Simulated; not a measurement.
Related calculations, starting from GaP (F-43m).

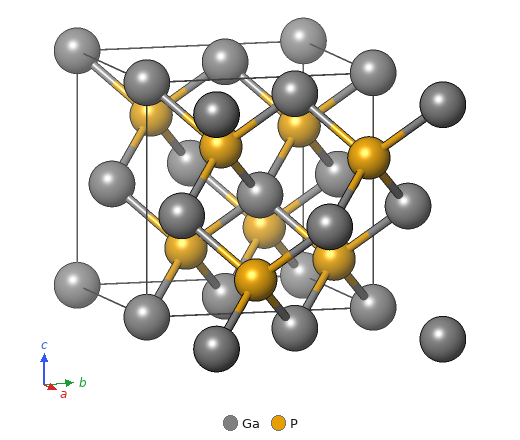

The structure (gallium grey, phosphorus orange). Bonds to atoms that aren't drawn are left out. 2×1×1 conventional cells are drawn. Some periodic images of atoms are drawn too.

```xyz
2
Lattice="0.0000 2.7252 2.7252 2.7252 0.0000 2.7252 2.7252 2.7252 0.0000" Properties=species:S:1:pos:R:3 pbc="T T T"
Ga    0.0000    0.0000    0.0000
P     1.3626    1.3626    1.3626
```

The cell and positions come from the Crystallography Open Database and are kept as given unless a step says otherwise.

Gaps on one mesh (6×6×6 mesh, 168 empty bands, screening to 150 eV, PAW set soft_1 files) as the start is changed. Program: an electronic-structure code.

```
                         run  exact-exchange fraction  start gap (eV)  G0W0 gap (eV)
                         PBE                        0           1.651          2.160
PBE with 20 % exact exchange                      0.2           2.688          2.533
PBE with 35 % exact exchange                     0.35           3.503          2.799
PBE with 50 % exact exchange                      0.5           4.344          3.054
PBE with 75 % exact exchange                     0.75           5.797          3.456
```

Q: Fit the last column against the exact-exchange fraction by a straight line and predict the withheld run, PBE with 15 % exact exchange (exact-exchange fraction = 0.15). How good is the prediction?

Least squares: the means are x = 0.36 and y = 2.800 eV; Σ(x − x̄)(y − ȳ) = 0.5647 and Σ(x − x̄)² = 0.327, so the slope is 1.727.

G0W0: 2.179 +1.7269 x eV, with an r.m.s. residual of 0.015 eV. It predicts 2.438 eV; the run gave 2.442 eV, a miss of +0.004 eV, 0 % of the range of the series. The miss is well under the scatter of the fit, which is partly luck.

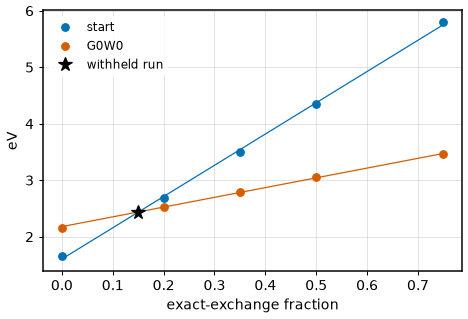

The fit and the withheld run.

The start's gap rises by 5.53 eV per unit and the G0W0 gap by 1.73 eV, 31 % of it: G0W0 removes part of the dependence on its start, not all.

Limits: not at the basis limit; no spin-orbit coupling.

Measured cost of this study's runs, whether or not they are used above (G0W0, GaP, 2 atoms, k-mesh 6×6×6, cutoff 420 eV, 168 empty bands, screening cutoff 150 eV, contour deformation), all on 1 × NVIDIA H100 80GB HBM3 (shared by up to 6 runs) with 3 threads of AMD EPYC 7R13 (Zen 3), shared host:

| level | runs | wall time |
| --- | --- | --- |
| PBE | 1 | 19 s |
| PBEh | 5 | 27 to 32 s each |

[Paths, hosts, dates, memory and timing lines, banners, echoed tables and standing remarks are left out of the program output.]

[Logs are printed without paths, hosts, clocks, repeated set-up lines and the standing remarks that a program may print on its own settings, such as how far it seeks lower states.]

[Runs of the session that timed out or met a known fault of the program may be left out.]

[Cells called generated may have been cut or substituted from an entry of the Crystallography Open Database or the Materials Project.]

[Hosts, paths, dates, database ids (printed as entryN), source tags and the programs' standing remarks are cut or masked in the printed files.]
